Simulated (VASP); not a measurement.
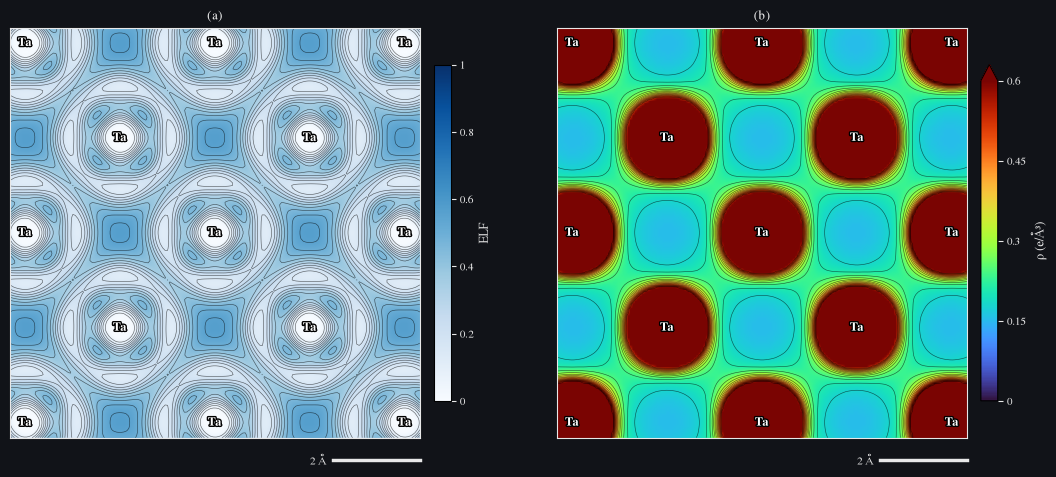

The picture shows: Ta. (a) ELF; (b) valence charge density (pseudo) on the (100) plane of the conventional cell.

Space group Fm-3m; changed on purpose from its base cell (functional r2SCAN, strained and moved within the space group); computed pressure about −19 GPa in this cell.

Method: Kohn-Sham DFT of a periodic cell, r2SCAN, VASP PAW PBE potentials, recommended in VASP.

Core electrons are frozen (PAW), and the valence fields are smoothed inside the atomic spheres.

> Interpret the plot.

Atoms in the plane: Ta.
Ta–Ta (3.10 Å): the density is about 0.23 e/Å³ at the midpoint; the ELF is about 0.35 at the midpoint.
Between the atoms the lowest density in this plane is 0.15 e/Å³.

Run time: the r2SCAN single point behind this took 68 s of wall time on one MPI rank of Intel Xeon Platinum 8559C (Emerald Rapids). The command was `mpirun -np 1 vasp_std > vasp.out`. The host was shared with other jobs, which can slow a run.
